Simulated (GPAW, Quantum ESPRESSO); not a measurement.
**O K ELNES/XANES of AlHO2 (delta-AlOOH, Pmn2_1) from DFT**

Aim: the O K edge of AlHO2 (delta-AlOOH, Pmn2_1) by two routes, a Lanczos recursion (XSpectra) and a sum over empty bands (GPAW), to see which features are robust.

Main program and level: Quantum ESPRESSO 7.5; core-hole supercells, plane-wave PAW LDA (first program; GPAW 26.7.0 follows as the second).

### Step 1. The starting structure

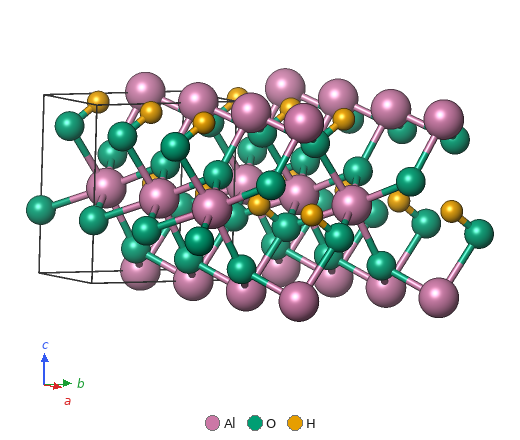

The cell as given, slightly off an axis (aluminium pink, oxygen teal, hydrogen orange). 3×2×1 cells are drawn. Some periodic images of atoms are drawn too.

### Step 2. The field without a hole (Quantum ESPRESSO)

A plain self-consistent run shows whether there is a gap, which decides the set-up of the core-hole run.

The input, scf.in:

```
&control
   calculation='scf', prefix='x', pseudo_dir='../pp', outdir='tmp', tprnfor=.true.
/
&system
   ibrav=0, nat=8, ntyp=4, nbnd=20
   ecutwfc=50, ecutrho=360
   occupations='smearing', smearing='mv', degauss=0.015
/
&electrons
   conv_thr=8.0e-08, electron_maxstep=120
   mixing_beta=0.5
/
ATOMIC_SPECIES
Al 1.0 Al.lda-nl-kjpaw.UPF
O3 1.0 O.lda-n-kjpaw.UPF
O 1.0 O.lda-n-kjpaw.UPF
H 1.0 H.lda-n-kjpaw.UPF
CELL_PARAMETERS angstrom
  2.83203000 0.00000000 0.00000000
  0.00000000 4.22417000 0.00000000
  0.00000000 0.00000000 4.71247000
ATOMIC_POSITIONS crystal
Al   0.50000000 0.27490000 0.50000000
Al   0.00000000 0.72510000 0.00000000
O3   0.50000000 0.99920000 0.85300000
O    0.00000000 0.00080000 0.35300000
O    0.50000000 0.49870000 0.15600000
O    0.00000000 0.50130000 0.65600000
H    0.50000000 0.19980000 0.98340000
H    0.00000000 0.80020000 0.48340000
K_POINTS automatic
9 6 6 0 0 0
```

The input, Al.lda-nl-kjpaw.ld1.in:

```
&input
   title='Al', zed=13., rel=1, iswitch=3, dft='PZ',
   config='[Ne] 3s2 3p1 3d-1'
/
&inputp
   file_pseudopw='Al.lda-nl-kjpaw.UPF', author='',
   lpaw=.true.,
   pseudotype=3,
   lloc=2,
   which_augfun='PSQ',
   rmatch_augfun_nc=.true.,
   nlcc=.true.,
   new_core_ps=.true.,
   rcore=1.8,
   tm=.true.,
   lgipaw_reconstruction=.true., use_paw_as_gipaw=.true.
/
5
3S  1  0  2.00  0.00  1.50  1.90  0.0
3S  1  0  0.00  6.00  1.50  1.90  0.0
3P  2  1  1.00  0.00  1.50  1.90  0.0
3P  2  1  0.00  3.50  1.50  1.90  0.0
3D  3  2  0.00  1.00  1.90  1.90  0.0
```

The input, O.lda-n-kjpaw.ld1.in:

```
&input
   title='O', zed=8., rel=1, iswitch=3, dft='PZ',
   config='[He] 2s2 2p4'
/
&inputp
   file_pseudopw='O.lda-n-kjpaw.UPF', author='',
   lpaw=.true.,
   pseudotype=3,
   lloc=-1,
   rcloc=1.1,
   which_augfun='PSQ',
   rmatch_augfun_nc=.true.,
   nlcc=.true.,
   new_core_ps=.true.,
   rcore=0.7,
   tm=.true.,
   lgipaw_reconstruction=.true., use_paw_as_gipaw=.true.
/
4
2S  1  0  2.00  0.00  1.00  1.30  0.0
2S  1  0  0.00  1.00  1.00  1.30  0.0
2P  2  1  4.00  0.00  0.90  1.35  0.0
2P  2  1  0.00  0.05  0.90  1.35  0.0
```

The input, H.lda-n-kjpaw.ld1.in:

```
&input
   title='H', zed=1., rel=1, iswitch=3, dft='PZ',
   config='1s1 2p-2'
/
&inputp
   file_pseudopw='H.lda-n-kjpaw.UPF', author='',
   lpaw=.true.,
   pseudotype=3,
   lloc=1,
   which_augfun='PSQ',
   rmatch_augfun_nc=.true.,
   tm=.true.,
   lgipaw_reconstruction=.true., use_paw_as_gipaw=.true.
/
3
1S  1  0  1.00  0.00  0.80  1.00  0.0
1S  1  0  0.00  0.05  0.80  1.00  0.0
2P  2  1 -1.00  0.05  0.75  0.75  0.0
```

The run is started by

```console
> OMP_NUM_THREADS=1 mpirun --oversubscribe --bind-to none -np 4 pw.x -nk 4 -in scf.in > scf.out
```

Log:

```text
     [... banner and references ...]
using ibrav=0 with symmetry is DISCOURAGED, use correct ibrav instead

     G-vector sticks info
     --------------------

     Using Slab Decomposition

     bravais-lattice index     =            0
     lattice parameter (alat)  =       5.3518  a.u.
     unit-cell volume          =     380.4385 (a.u.)^3
     number of atoms/cell      =            8
     number of atomic types    =            4
     number of electrons       =        32.00
     number of Kohn-Sham states=           20
     kinetic-energy cutoff     =      50.0000  Ry
     charge density cutoff     =     360.0000  Ry
     scf convergence threshold =      8.0E-08
     mixing beta               =       0.5000
     number of iterations used =            8  plain     mixing
     Exchange-correlation= SLA  PZ   NOGX NOGC
                           (   1   1   0   0   0   0   0)

     celldm(1)=   5.351761  celldm(2)=   0.000000  celldm(3)=   0.000000
     celldm(4)=   0.000000  celldm(5)=   0.000000  celldm(6)=   0.000000

     crystal axes: (cart. coord. in units of alat)
               a(1) = (   1.000000   0.000000   0.000000 )
               a(2) = (   0.000000   1.491570   0.000000 )
               a(3) = (   0.000000   0.000000   1.663990 )

     reciprocal axes: (cart. coord. in units 2 pi/alat)
               b(1) = (  1.000000  0.000000  0.000000 )
               b(2) = (  0.000000  0.670435  0.000000 )
               b(3) = (  0.000000  0.000000  0.600965 )

     PseudoPot. #1 for Al:     Pseudo is Projector augmented-wave + core cor, Zval =  3.0

     ../pp/O.lda-n-kjpaw.UPF
     Pseudo is Projector augmented-wave + core cor, Zval =  6.0
     Shape of augmentation charge: PSQ
     Using radial grid of 1095 points,  4 beta functions with:
                l(1) =   0
                l(2) =   0
                l(3) =   1
                l(4) =   1
     Q(r) pseudized with 0 coefficients

     ../pp/O.lda-n-kjpaw.UPF
     Pseudo is Projector augmented-wave + core cor, Zval =  6.0
     Shape of augmentation charge: PSQ
     Using radial grid of 1095 points,  4 beta functions with:
                l(1) =   0
                l(2) =   0
                l(3) =   1
                l(4) =   1
     Q(r) pseudized with 0 coefficients

     ../pp/H.lda-n-kjpaw.UPF
     Pseudo is Projector augmented-wave, Zval =  1.0
     Shape of augmentation charge: PSQ
     Using radial grid of  929 points,  2 beta functions with:
                l(1) =   0
                l(2) =   0
     Q(r) pseudized with 0 coefficients

     atomic species   valence    mass     pseudopotential
     Al                3.00     1.00000     Al( 1.00)
     O3                6.00     1.00000     O ( 1.00)
     O                 6.00     1.00000     O ( 1.00)
     H                 1.00     1.00000     H ( 1.00)

      2 Sym. Ops. (no inversion) found

   Cartesian axes

     site n.     atom                  positions (alat units)
         1        Al     tau(   1) = (   0.5000000   0.4100325   0.8319951  )
         2        Al     tau(   2) = (   0.0000000   1.0815372   0.0000000  )
         3        O3     tau(   3) = (   0.5000000   1.4903764   1.4193836  )
         4        O      tau(   4) = (   0.0000000   0.0011933   0.5873885  )
         5        O      tau(   5) = (   0.5000000   0.7438458   0.2595825  )
         6        O      tau(   6) = (   0.0000000   0.7477239   1.0915775  )
         7        H      tau(   7) = (   0.5000000   0.2980156   1.6363679  )
         8        H      tau(   8) = (   0.0000000   1.1935540   0.8043728  )

     number of k points=   100  Marzari-Vanderbilt smearing, width (Ry)=  0.0150

     Number of k-points >= 100: set verbosity='high' to print them.

     Dense  grid:    43825 G-vectors     FFT dimensions: (  36,  50,  54)

     Smooth grid:    18103 G-vectors     FFT dimensions: (  25,  36,  45)

     Initial potential from superposition of free atoms

     starting charge      31.9959, renormalised to      32.0000
     Starting wfcs are   26 randomized atomic wfcs
     Checking if some PAW data can be deallocated...

     per-process dynamical memory:    49.7 Mb

     Self-consistent Calculation

     iteration #  1     ecut=    50.00 Ry     beta= 0.50
     Davidson diagonalization with overlap
     ethr =  1.00E-02,  avg # of iterations =  3.2

     total energy              =    -240.66128426 Ry
     estimated scf accuracy    <       1.41840978 Ry

     iteration #  2     ecut=    50.00 Ry     beta= 0.50
     Davidson diagonalization with overlap
     ethr =  4.43E-03,  avg # of iterations =  3.5

     total energy              =    -241.22541235 Ry
     estimated scf accuracy    <       0.09902593 Ry

     iteration #  3     ecut=    50.00 Ry     beta= 0.50
     Davidson diagonalization with overlap
     ethr =  3.09E-04,  avg # of iterations =  7.1

     total energy              =    -241.26075231 Ry
     estimated scf accuracy    <       0.05018896 Ry

     iteration #  4     ecut=    50.00 Ry     beta= 0.50
     Davidson diagonalization with overlap
     ethr =  1.57E-04,  avg # of iterations =  3.5

     total energy              =    -241.27547159 Ry
     estimated scf accuracy    <       0.00297134 Ry

     iteration #  5     ecut=    50.00 Ry     beta= 0.50
     Davidson diagonalization with overlap
     ethr =  9.29E-06,  avg # of iterations = 11.9

     total energy              =    -241.27367565 Ry
     estimated scf accuracy    <       0.02039916 Ry

[...]
total energy              =    -241.27685569 Ry
[...]
iteration # 10     ecut=    50.00 Ry     beta= 0.50
     Davidson diagonalization with overlap
     ethr =  1.77E-08,  avg # of iterations =  3.4

     total energy              =    -241.27685711 Ry
     estimated scf accuracy    <       0.00000083 Ry

     iteration # 11     ecut=    50.00 Ry     beta= 0.50
     Davidson diagonalization with overlap
     ethr =  2.58E-09,  avg # of iterations =  4.1

     total energy              =    -241.27685724 Ry
     estimated scf accuracy    <       0.00000032 Ry

     iteration # 12     ecut=    50.00 Ry     beta= 0.50
     Davidson diagonalization with overlap
     ethr =  9.97E-10,  avg # of iterations =  3.9

     End of self-consistent calculation

     Number of k-points >= 100: set verbosity='high' to print the bands.

     the Fermi energy is    11.4981 ev

!    total energy              =    -241.27685735 Ry
     total all-electron energy =     -1569.276305 Ry
     estimated scf accuracy    <          4.0E-09 Ry
     smearing contrib. (-TS)   =      -0.00000000 Ry
     internal energy E=F+TS    =    -241.27685735 Ry

     The total energy is F=E-TS. E is the sum of the following terms:
     one-electron contribution =     -25.45188812 Ry
     hartree contribution      =      35.38734828 Ry
     xc contribution           =     -36.84744650 Ry
     ewald contribution        =    -113.85733959 Ry
     one-center paw contrib.   =    -100.50753141 Ry

     convergence has been achieved in  12 iterations

     Forces acting on atoms (cartesian axes, Ry/au):

     atom    1 type  1   force =     0.00000000   -0.00710918   -0.00482239
     atom    2 type  1   force =     0.00000000    0.00710848   -0.00482283
     atom    3 type  2   force =     0.00000000   -0.00199057   -0.00099728
     atom    4 type  3   force =     0.00000000    0.00199164   -0.00099592
     atom    5 type  3   force =     0.00000000   -0.00662612   -0.00000110
     atom    6 type  3   force =     0.00000000    0.00662575    0.00000011
     atom    7 type  4   force =     0.00000000    0.00615611    0.00581983
     atom    8 type  4   force =     0.00000000   -0.00615611    0.00581959

     Total force =     0.019719     Total SCF correction =     0.000040

     XML data file, charge density, pseudopotentials, collected wavefunctions

=------------------------------------------------------------------------------=
   JOB DONE.
=------------------------------------------------------------------------------=
```

It took 31 s on 4 MPI ranks of Arm Neoverse V1, shared host; peak memory 0.09 GiB.

Absorbing atoms carry a label of their own (element plus a letter or digit), as the spectrum program needs them as separate species.

The mesh shows a gap of 5.95 eV, so the hole is first treated in a charged cell, without the excited electron.

### Step 3. Spectrum without a core hole, O atom 3 (Quantum ESPRESSO)

Without a hole the spectrum is the empty density of states of the right symmetry on the absorber, weighted by matrix elements. It needs only the small cell and serves as the baseline.

The absorber has 1 H at 1.05 Å, 2 Al at 1.96 Å and 1 Al at 2.03 Å (distorted tetrahedral, site symmetry m).

The input, xspectra.in:

```
&input_xspectra
   calculation='xanes_dipole', edge='K'
   prefix='x', outdir='tmp', xiabs=2, xe0=9.3934
   xonly_plot=.false., x_save_file='xanes.sav'
   xniter=3000, xcheck_conv=20, xerror=0.005
   xcoordcrys=.false., xepsilon(1)=1, xepsilon(2)=0, xepsilon(3)=0
/
&plot
   xnepoint=413, xemin=-10, xemax=45, terminator=.true., cut_occ_states=.true.
   xgamma=0.4
/
&pseudos
   filecore='../O.wfc'
/
&cut_occ
   cut_desmooth=0.1, cut_stepl=0.05, cut_stepu=0.05, cut_ierror=1e-5
/
8 5 5 0 0 0
```

The run is started by

```console
> OMP_NUM_THREADS=1 mpirun --oversubscribe --bind-to none -np 4 xspectra.x -nk 4 -in xspectra.in > xspectra.out
```

Log:

```text
     [... banner and references ...]
Reading input_file

     calculation: xanes_dipole

     xepsilon  [cartesian coordinates]:   1.000000   0.000000   0.000000

     xonly_plot: FALSE
        => complete calculation: Lanczos + spectrum plot

     filecore (core-wavefunction file): ../O.wfc

     main plot parameters:
        cut_occ_states: TRUE
        gamma_mode:  constant
        -> using xgamma [eV]:  0.40
        xemin [eV]: -10.00
        xemax [eV]:  45.00
        xnepoint:  413
        xe0 [eV]:   9.393400 (energy zero read in input file)

[...]
Results of STEP 1 successfully written in x_save_file
     x_save_file name:
     ->  xanes.sav
     x_save_file version:  2

     ... End STEP 1 ...

     ... Begin STEP 2 ...

     The spectrum is calculated using the following parameters:
        xe0 [eV]:    9.3934
        the occupied states are elimintate from the spectrum
        xemin [eV]: -10.00
        xemax [eV]:  45.00
        xnepoint:  413
        constant broadening parameter [eV]:    0.400
        Core level energy [eV]:  -543.1
         (from electron binding energy of neutral atoms in X-ray data booklet)

     Cross-section successfully written in xanes.dat

     ... End STEP 2 ...

                                END JOB XSpectra
```

Elapsed: 75 s, on 4 MPI ranks; peak memory 0.07 GiB.

The O K spectrum, O atom 3, no core hole (energy from the lowest empty level; intensity scaled to a mean of 1 over the first 20 eV; the points at xe0, where the cut of filled states can leave a spike, are interpolated; polarised curves are means over the symmetry-equivalent atoms):

| E (eV) | isotropic | ε ∥ x | ε ∥ y | ε ∥ z |
| --- | --- | --- | --- | --- |
| -2.0 | 0.03 | 0.03 | 0.03 | 0.03 |
| -0.5 | 0.05 | 0.06 | 0.05 | 0.06 |
| 1.0 | 0.15 | 0.15 | 0.13 | 0.15 |
| 2.5 | 0.49 | 0.55 | 0.39 | 0.52 |
| 4.0 | 1.20 | 1.39 | 1.02 | 1.19 |
| 5.5 | 1.46 | 1.68 | 1.30 | 1.41 |
| 7.0 | 2.39 | 2.30 | 2.05 | 2.82 |
| 8.5 | 3.15 | 1.96 | 4.35 | 3.14 |
| 10.0 | 1.72 | 1.12 | 2.66 | 1.37 |
| 11.5 | 0.56 | 0.46 | 0.58 | 0.64 |
| 13.0 | 0.50 | 0.73 | 0.32 | 0.45 |
| 14.5 | 0.45 | 0.58 | 0.32 | 0.45 |
| 16.0 | 0.50 | 0.42 | 0.54 | 0.52 |
| 17.5 | 0.54 | 0.43 | 0.63 | 0.56 |
| 19.0 | 0.46 | 0.43 | 0.52 | 0.44 |
| 20.5 | 0.52 | 0.55 | 0.49 | 0.51 |
| 22.0 | 0.70 | 0.71 | 0.75 | 0.65 |
| 23.5 | 0.52 | 0.57 | 0.49 | 0.50 |
| 25.0 | 0.38 | 0.42 | 0.37 | 0.34 |
| 26.5 | 0.37 | 0.45 | 0.30 | 0.36 |
| 28.0 | 0.39 | 0.48 | 0.32 | 0.36 |
| 29.5 | 0.41 | 0.48 | 0.33 | 0.40 |
| 31.0 | 0.54 | 0.69 | 0.43 | 0.51 |

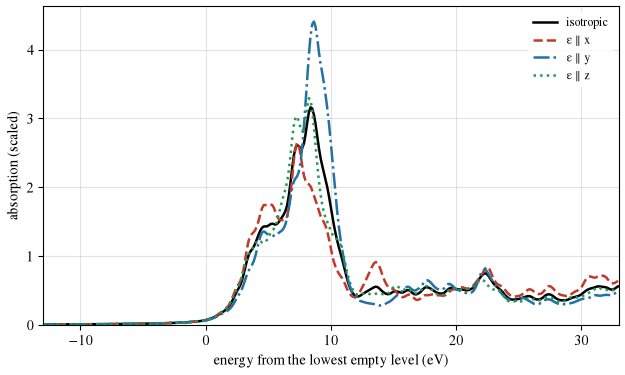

The O K edge, O atom 3, no core hole: main maxima at 8.4, 13.6 and 22.3 eV.

Main maxima below 24 eV (height): 8.4 eV (3.16), 13.6 eV (0.56), 17.6 eV (0.55) and 22.3 eV (0.75). A K edge sees empty p states on the absorber.

### Step 4. Another broadening

The final state's lifetime shortens with energy, so measured features broaden above the edge; the saved Lanczos coefficients are redrawn with a width that grows.

The input, xspectra_plot.in:

```
&input_xspectra
   calculation='xanes_dipole', edge='K'
   prefix='x', outdir='tmp', xiabs=2, xe0=9.3934
   xonly_plot=.true., x_save_file='xanes.sav'
   xniter=3000, xcheck_conv=20, xerror=0.005
   xcoordcrys=.false., xepsilon(1)=1, xepsilon(2)=0, xepsilon(3)=0
/
&plot
   xnepoint=413, xemin=-10, xemax=45, terminator=.true., cut_occ_states=.true.
   gamma_mode='variable', gamma_energy(1)=4, gamma_energy(2)=25, gamma_value(1)=0.3, gamma_value(2)=2.5
/
&pseudos
   filecore='../O.wfc'
/
&cut_occ
   cut_desmooth=0.1, cut_stepl=0.05, cut_stepu=0.05, cut_ierror=1e-5
/
8 5 5 0 0 0
```

The run is started by

```console
> OMP_NUM_THREADS=1 xspectra.x -in xspectra_plot.in > xspectra_plot.out
```

Log:

```text
     [... banner and references ...]
Reading input_file
     -------------------------------------------------------------------------

     calculation: xanes_dipole

     xonly_plot: TRUE
        => only the spectrum plot

     main plot parameters:
        cut_occ_states: TRUE
        gamma_mode:  variable
        -> first, constant up to point ( 4.00, 0.30) [eV]
        -> then, linear up to point (25.00, 2.50) [eV]
        -> finally, constant up to xemax
        xemin [eV]: -10.00
        xemax [eV]:  45.00
        xnepoint:  413
[...]
xemin [eV]: -10.00
        xemax [eV]:  45.00
        xnepoint:  413
        energy-dependent broadening parameter:
         -> first, constant up to point ( 4.00, 0.30) [eV]
         -> then, linear up to point (25.00, 2.50) [eV]
         -> finally, constant up to xemax
        Core level energy [eV]:  -543.1
         (from electron binding energy of neutral atoms in X-ray data booklet)

     Cross-section successfully written in xanes.dat

     -------------------------------------------------------------------------
                                END JOB XSpectra
     -------------------------------------------------------------------------
[key lines of the parts left out:]
Fermi level [eV]:   6.4187
```

It took 7.4 s on 1 MPI rank; peak memory 0.05 GiB.

With a Lorentzian half width 0.3 eV up to 4 eV, rising linearly to 2.5 eV at 25 eV (counted from xe0, 3.0 eV below the zero used here), the maxima are 8.3 eV (2.39).

### Step 5. Reference energy of the supercell (Quantum ESPRESSO)

The photon energy needs a difference of total energies, so the cell and mesh of the coming hole run are first run without a hole.

The input, scf.in:

```
&control
   calculation='scf', prefix='x', pseudo_dir='../pp', outdir='tmp', tprnfor=.true.
/
&system
   ibrav=0, nat=32, ntyp=3, nbnd=68
   ecutwfc=50, ecutrho=360
   occupations='fixed'
/
&electrons
   conv_thr=3.2e-07, electron_maxstep=120
   mixing_beta=0.5
/
ATOMIC_SPECIES
Al 1.0 Al.lda-nl-kjpaw.UPF
O 1.0 O.lda-n-kjpaw.UPF
H 1.0 H.lda-n-kjpaw.UPF
CELL_PARAMETERS angstrom
  0.00000000 4.22417000 4.71247000
  0.00000000 -4.22417000 4.71247000
  5.66406000 -4.22417000 0.00000000
ATOMIC_POSITIONS crystal
Al   0.51245000 0.98755000 0.25000000
Al   0.01245000 0.48755000 0.25000000
Al   0.26245000 0.23755000 0.75000000
Al   0.76245000 0.73755000 0.75000000
Al   0.36255000 0.63745000 0.00000000
Al   0.86255000 0.13745000 0.00000000
Al   0.11255000 0.88745000 0.50000000
Al   0.61255000 0.38745000 0.50000000
O    0.05110000 0.80190000 0.25000000
O    0.55110000 0.30190000 0.25000000
O    0.80110000 0.05190000 0.75000000
O    0.30110000 0.55190000 0.75000000
O    0.17690000 0.17610000 0.00000000
O    0.67690000 0.67610000 0.00000000
O    0.92690000 0.42610000 0.50000000
O    0.42690000 0.92610000 0.50000000
O    0.45235000 0.70365000 0.25000000
O    0.95235000 0.20365000 0.25000000
O    0.20235000 0.95365000 0.75000000
O    0.70235000 0.45365000 0.75000000
O    0.57865000 0.07735000 0.00000000
O    0.07865000 0.57735000 0.00000000
O    0.32865000 0.32735000 0.50000000
O    0.82865000 0.82735000 0.50000000
H    0.71660000 0.26680000 0.25000000
H    0.21660000 0.76680000 0.25000000
H    0.46660000 0.51680000 0.75000000
H    0.96660000 0.01680000 0.75000000
H    0.64180000 0.84160000 0.00000000
H    0.14180000 0.34160000 0.00000000
H    0.39180000 0.09160000 0.50000000
H    0.89180000 0.59160000 0.50000000
K_POINTS automatic
4 4 4 0 0 0
```

The run is started by

```console
> OMP_NUM_THREADS=1 mpirun --oversubscribe --bind-to none -np 4 pw.x -nk 4 -in scf.in > scf.out
```

Log:

```text
     [... banner and references ...]
[banner, memory and clock lines left out]
Found identity + ( -0.5000  0.5000  0.0000) symmetry
     This is a supercell, fractional translations are disabled
     using ibrav=0 with symmetry is DISCOURAGED, use correct ibrav instead

     G-vector sticks info

     bravais-lattice index     =            0
     lattice parameter (alat)  =      11.9593  a.u.
     unit-cell volume          =    1521.7539 (a.u.)^3
     number of atoms/cell      =           32
[...]
Forces acting on atoms (cartesian axes, Ry/au):

     atom    1 type  1   force =    -0.00000021   -0.00709938   -0.00481246
     atom    2 type  1   force =     0.00000039   -0.00709960   -0.00481224
     atom    3 type  1   force =     0.00000021   -0.00709938   -0.00481246
[...]
atom   31 type  3   force =    -0.00000009   -0.00615147    0.00582350
     atom   32 type  3   force =     0.00000009   -0.00615147    0.00582350

     Total force =     0.039444     Total SCF correction =     0.000142

     XML data file, charge density, pseudopotentials, collected wavefunctions
[key lines of the parts left out:]
!    total energy              =    -965.10742509 Ry
convergence has been achieved in  14 iterations
```

Wall time 4.3 min (4 MPI ranks); peak memory 0.28 GiB; 17 min of CPU time.

Reference energy: -85404.367 eV with the cores included.

(Continued in part 2 of 6.)

[Banner, clock and machine lines of the logs are left out without a mark of their own.]

[Logs are printed without paths, hosts, clocks, repeated set-up lines and the standing remarks that a program may print on its own settings, such as how far it seeks lower states.]

[Hosts, paths, dates, database ids (printed as entryN), source tags and the programs' standing remarks are cut or masked in the printed files.]

[Lists of maxima count a maximum above −3 eV only where it reaches 4 % of the highest in the window and stands out from its surroundings by 2 % of it (1.5 % where it reaches 55 %); shoulders and weaker maxima are passed over, and of the rest the first, up to two pre-edge ones and the few strongest are named.]
